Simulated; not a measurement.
## Single-point calculation, with input and output: Ti

Ti (4 atoms in the cell), computed with DFT, PBE, plane waves, PAW, no spin polarisation.

The structure derives from a Materials Project entry. Some settings of this run were made unusual or wrong on purpose. Figures and captions count atoms from 1; the log counts them from 0 in places.

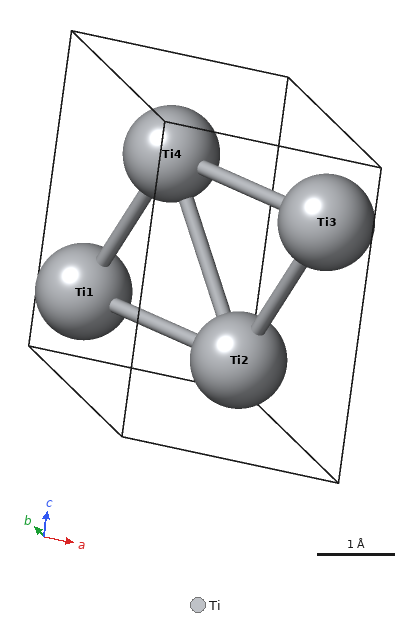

Figure 1. The structure as given in the input (ball-and-stick view of the reduced cell, seen slightly off an axis; atoms are numbered from 1 in the order of the input). An atom can appear more than once, as a periodic image. Near neighbours in the periodic cell (some may lie outside the picture): Ti has 12 Ti at 2.83 to 3.08 Å.

What the run reported

| quantity | value |
| --- | --- |
| outcome | converged |
| space group (tolerance 0.01 Å) | C2/m (12) |
| electrons treated | 48 |
| free energy | −8814.0842 eV |
| Fermi energy | 23.145 eV |
| gap on the k-point mesh | none (metallic) |
| pressure | −2212.68 GPa |
| largest force (length of the vector) | 0.900 eV/Å |
| hardware | 8 threads of Intel Xeon (Sapphire Rapids), 32 GiB of memory available, shared host |
| wall time | 0.62 s (CPU time 3.5 s) |
| peak memory | 0.42 GiB |

A setting was made wrong on purpose: a cutoff far too low (`basis.ecutwfc`). The plane-wave basis is far from complete, so energies, forces and above all the stress are wrong. The program still converged, but the numbers can't be taken as results for the intended system. Warnings of the run: the cutoff is below the recommended one.

Input file
```yaml
crystal:
  lattice:
    - [6.1603214755, 1.2121e-06, -0.0009067739]
    - [1.3997e-06, 7.1133011795, 0.0190175573]
    - [-1.5403218345, -1.9347363151, 1.6506358377]
  atoms:
    - { symbol: Ti, position: [0.4625856203, 0.2504953839, 0.8505588585] }
    - { symbol: Ti, position: [0.9625856203, 0.2504953839, 0.8505588585] }
    - { symbol: Ti, position: [0.5374143797, 0.7495046161, 0.1494411415] }
    - { symbol: Ti, position: [0.0374143797, 0.7495046161, 0.1494411415] }
basis:
  ecutwfc: "50 eV"
kpoints:
  mp_grid: { grid: [6, 5, 21] }
hamiltonian:
  xc: pbe
scf:
  occupations: { method: gaussian, width: 0.1 }
  max_iter: 80
output:
  forces: true
  eigenvalues: true
  stress: true
```

Launch command:
```bash
dft run input.yaml --threads 8 --pin off --max-ram 28672MiB --backend cpu --events-out ev --progress --plain --runs-dir out
```

The program's output
```
Warning: basis.ecutwfc = 50 eV is below the records' recommended 420 eV, and the density's cutoff is lower with it unless basis.ecutrho_ratio is high enough to keep the records' density cutoff: compare with a run at a higher cutoff
Engine: dft, x86_64-unknown-linux-gnu
Pseudopotentials: kind: paw
Pseudopotential: Ti, paw, valence charge 12, recommended cutoff 420 eV (normal), Ti.paw
Functional definition: PBE
  parameter kappa = 0.804
  parameter beta = 0.06672455060314922
  exchange = pbe_x(kappa = kappa, mu = beta*pi^2/3)
  correlation = pbe_c(beta = beta)
Crystal: 4 atoms, lattice volume = 72.548 Å³
Basis set: ecut = 50 eV, 57 PW (Γ), exchange–correlation on 30×36×16 points (8 copies of the dense FFT grid, shifted against one another)
Bands: 29, of which v1, the nominal top of the filled ones, is band 24 counted from 1 (23 counted from 0)
Symmetry: 4 space group operations
Space group: P-1 (ITA 2), of the structure as read, at distance tolerance 4.2e-5 Å
k-points: 316 of 630
Non-local potential: Ti, projectors of the file, l = 0: 3, l = 1: 2, l = 2: 3, l = 3: 1
PAW form: soft (Blöchl's): semilocal exchange-correlation on the pseudo side does not see the compensation charge
PAW one-centre angular grid: Ti, 590 points (default); XC on 64 Gauss nodes
Initial density: superposition of atomic densities (neutral atoms: chi_scale 0, normalization atom), corrected by the library's trained network
Initial wavefunctions: pseudopotential atomic-orbital guess
Functional: x = pbe(κ = 0.804, μ = 0.2195149727645171), c = pbe(β = 0.06672455060314922)
SCF iter   1: F=—  HF=-9336.167864 eV  |F-HF|=—  |Δ(HF+E_count)|=         —  Δρ=9.86e-1  dr2=6.11e2  ethr=1.77e-3  ⟨swp⟩=1.0  Hψ=18420  notcnv=0
preconditioner: auto → Kerker (q_TF=auto, 2.547 Å⁻¹)  [metal: Δε(μ)=0.007 eV  Ē_g=15.348 eV  σ=0.100 eV  W_gap=0.04  n_scr=20 (ndim 8)  ℏωp=27.6 eV  f_vac=0.000  D(μ)=2.73/eV (n_scr^D=20)]
SCF iter   2: F=—  HF=-9059.504059 eV  |F-HF|=—  |Δ(HF+E_count)|=    2.77e2  Δρ=6.58e-1  dr2=2.90e2  ethr=1.77e-3  ⟨swp⟩=2.1  Hψ=20780  notcnv=0  defer=125
SCF iter   3: F=—  HF=-8817.562747 eV  |F-HF|=—  |Δ(HF+E_count)|=    2.42e2  Δρ=9.47e-2  dr2=7.54e0  ethr=1.77e-3  ⟨swp⟩=3.8  Hψ=22735  notcnv=0  defer=127
SCF iter   4: F=—  HF=-8814.110463 eV  |F-HF|=—  |Δ(HF+E_count)|=    3.45e0  Δρ=1.71e-2  dr2=9.58e-2  ethr=1.77e-3  ⟨swp⟩=2.6  Hψ=19027  notcnv=0  defer=97
SCF iter   5: F=—  HF=-8814.079066 eV  |F-HF|=—  |Δ(HF+E_count)|=   3.14e-2  Δρ=2.71e-3  dr2=3.56e-3  ethr=2.00e-4  ⟨swp⟩=1.1  Hψ=9415  notcnv=0  defer=97
SCF iter   6: F=—  HF=-8814.078089 eV  |F-HF|=—  |Δ(HF+E_count)|=   9.77e-4  Δρ=2.43e-4  dr2=3.93e-5  ethr=7.41e-6  ⟨swp⟩=1.4  Hψ=9329  notcnv=0  defer=96
SCF iter   7: F=—  HF=-8814.084205 eV  |F-HF|=—  |Δ(HF+E_count)|=   6.12e-3  Δρ=2.87e-5  dr2=5.35e-7  ethr=8.19e-8  ⟨swp⟩=2.1  Hψ=11785  notcnv=0  defer=95
SCF iter   8: F=-8814.084205 eV  HF=-8814.084205 eV  |F-HF|=8.83e-9  |Δ(HF+E_count)|=   1.60e-7  Δρ=5.23e-6  dr2=1.95e-8  ethr=2.08e-10  ⟨swp⟩=7.1  Hψ=35769  notcnv=0
SCF 1 converged in 8 iterations: F = -8814.084205 eV  dr2 = 1.95e-8
  greatest PAW one-centre occupation: 0.966 electrons in one spin orbital (limit 2), on the Ti atom at site 3 (counted from 0), in its partial waves of l = 0
```

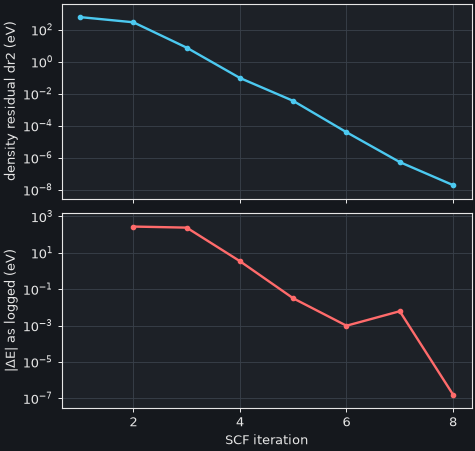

Figure 2. Convergence of the self-consistent field: density residual dr2 and size of the energy change against the SCF iteration. The residual falls at every step.

```
SCF converged after 8 iterations
Free energy (F): -8814.084205 eV
Harris-Foulkes:  -8814.084205 eV  (|F-HF|=8.83e-9)
Internal energy: -8814.067060 eV  (E = F + TS)
E sigma→0 (E₀):  -8814.075633 eV
Entropy (-TS):   -0.017145 eV (-4.286 meV/atom)
Fermi energy:    23.145036 eV
--- Per-component energies (eV) ---
  E_band       = -628.295347
  E_kinetic    = 929.531209
  E_local      = -1065.061109  (includes V_loc(G=0)·N_el)
  E_nonlocal   = -58.379079
  E_hartree    = 196.774452
  E_xc         = -452.416434
  E_vxc        = -574.985032  (∫ρ·V_xc dr)
  E_paw        = -3810.501780  (= ΣΔE_a)
  E_vpaw       = -254.535069  (= ΣTr[D̂ρ^β])
  E_aug_tail   = 1.583821  (compensation charges beyond the density's cutoff)
  E_ewald      = -4555.598139
  E_smearing   = -0.017145  (= −TS)
  E_closure    = 0.000000  (closes the sum)
  Σ components = -8814.084205   (vs F -8814.084205, Δ=0.00e0)
--- Forces (eV/Å), atoms counted from 1 ---
  atom   1  Ti     0.00610586     0.54883173    -0.71369217
  atom   2  Ti     0.00610586     0.54883173    -0.71369217
  atom   3  Ti    -0.00610586    -0.54883173     0.71369217
  atom   4  Ti    -0.00610586    -0.54883173     0.71369217
  max |Σ_I F_I| component: 8.67e-19 eV/Å
--- Stress (GPa, compression-positive) ---
    -2217.161777       0.342531      -0.537278
        0.342531   -2215.400146      -4.453338
       -0.537278      -4.453338   -2205.481168
  P = ⅓ Tr σ = -2212.6810 GPa (-22126.810 kbar)
--- Band table (eV; the first three rows and the last of 316) ---
  k-point 0: bands = ["-83.6026", "-80.8115", "-80.5258", "-79.4835", "-18.4297", "-17.1093", "-15.3775", "-13.2877", "-12.5873", "-12.1406", "-11.8386", "-11.7526", "-10.2458", "-10.1952", "-4.5083", "-1.6231", "12.6490", "17.8399", "18.1994", "18.2153", "22.1783", "22.4503", "23.9196", "24.9129", "25.2416", "25.6213", "25.7370", "25.8783", "26.3368"]
  k-point 1: bands = ["-84.5657", "-83.1863", "-81.1616", "-79.3130", "-19.7588", "-17.8614", "-14.8595", "-14.5284", "-14.3740", "-13.9991", "-12.9682", "-12.7291", "-11.7938", "-11.6938", "-7.2922", "-4.6374", "12.6070", "17.7164", "18.1011", "18.4817", "22.0874", "22.9781", "23.9449", "24.3362", "24.6482", "24.7363", "25.0058", "25.3981", "25.6695"]
  k-point 2: bands = ["-84.0510", "-82.8163", "-81.7011", "-80.5849", "-17.8547", "-17.6168", "-15.9639", "-15.1519", "-14.6857", "-13.5194", "-11.9238", "-11.5116", "-11.1791", "-10.4627", "-10.3227", "-7.3753", "13.4216", "17.9797", "18.0225", "19.1710", "20.3371", "21.8274", "23.0850", "24.0287", "24.2974", "24.5069", "25.1181", "25.3731", "25.8144"]
  k-point 315: bands = ["-84.3462", "-82.9865", "-81.3118", "-80.2181", "-18.1715", "-17.5170", "-15.6014", "-14.3836", "-13.6938", "-12.9961", "-12.2821", "-11.9042", "-11.7393", "-9.5184", "-8.0875", "-7.2263", "14.8608", "16.1062", "17.7110", "19.9962", "21.4142", "21.8756", "22.2516", "22.2757", "22.9499", "23.3686", "23.6758", "24.1360", "24.6928"]
```
